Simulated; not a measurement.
The system is EuZn2Ge2, space group I4/mmm.

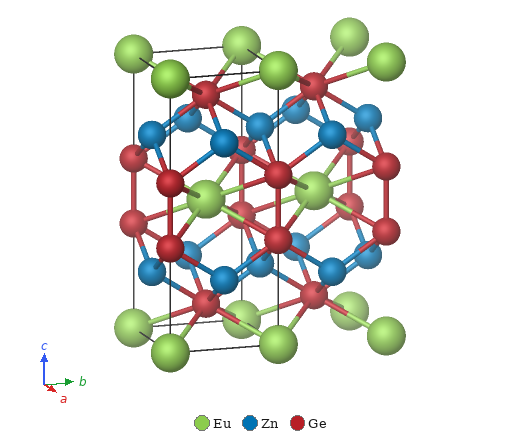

The structure (europium green, zinc blue, germanium red). 1×2×1 conventional cells are drawn. Some periodic images of atoms are drawn too.

```xyz
5
Lattice="-2.1492 2.1492 5.3052 2.1492 -2.1492 5.3052 2.1492 2.1492 -5.3052" Properties=species:S:1:pos:R:3 pbc="T T T"
Eu    0.0000    0.0000    0.0000
Zn    2.1492    0.0000    2.6526
Zn    0.0000    2.1492    2.6526
Ge    0.0000    0.0000    6.5642
Ge    0.0000    0.0000    4.0461
```

Method: PBEsol with U = 6 eV on Eu f; plane-wave spin-polarised DFT, collinear, default PAW files, self-consistent single point. Settings: cutoff 420 eV, 14×14×14 k-mesh, Fermi-Dirac occupations, smearing width 0.1 eV, search for lower states off, initial order ferro +, supercell matrix ([1, 0, 0], [0, 1, 0], [0, 0, 1]), start orbitals atoms, PAW set soft 2, starting moments 7 0 0 0 0 μB. The run is spin-polarised. Functional: PBEsol with U = 6 eV on Eu f. The cell is a computed entry of a database, at its computed volume; whether it is the phase that this substance takes at low temperature was not checked, so the results belong to this structure alone. The program's own search for lower states was off in the run that this rests on. The 4f shell is half filled, so it carries no orbital moment to first order.

Question: What does the calculation give for the site moment?

By Hund's rule a half-filled 4f shell holds seven parallel spins, so Eu carries about 7 μB. The site moments add up to 6.90 μB, near the cell's 7.08 μB; the rest lies between the atoms. Symmetry leaves 3 kinds of site among the 5 atoms, and equivalent atoms carry values of equal size. Of the site moment by atom, the largest in size is 6.94 μB, on Eu1.

Site moment by atom:

```csv
atom,site moment (μB)
Eu1,6.94
Zn2,-0.01
Zn3,-0.01
Ge4,-0.01
Ge5,-0.01
```

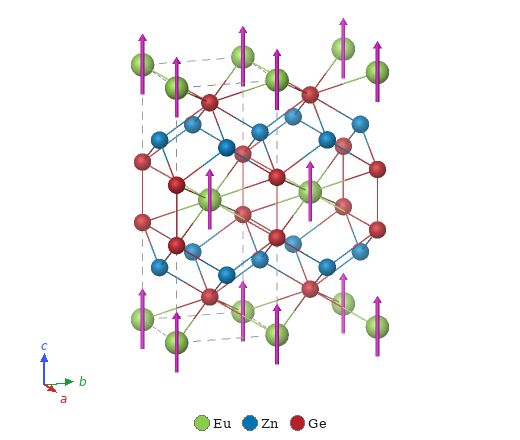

Site moment as arrows, the longest 6.94 μB. Up and down stand for the sign. Arrows give size and sign along the axis of quantisation, drawn up and down the page. 1×2×1 conventional cells are drawn.

Measured cost: 75 s on 4 threads of Arm Neoverse V1, shared host (SCF, PBEsol+U, spin-polarised, EuZn2Ge2, 5 atoms, k-mesh 14×14×14, cutoff 420 eV).

[Logs and program files are shortened in this print: banners, set-up blocks, solver, clock and traceback lines can be left out without a mark of their own.]

[Logs are printed without paths, hosts, clocks, repeated set-up lines and the standing remarks that a program may print on its own settings, such as how far it seeks lower states.]

[Hosts, paths, dates, database ids (printed as entryN), source tags and the programs' standing remarks are cut or masked in the printed files.]

[Where a cell is said to come from a database of computed structures, the database is the Materials Project.]
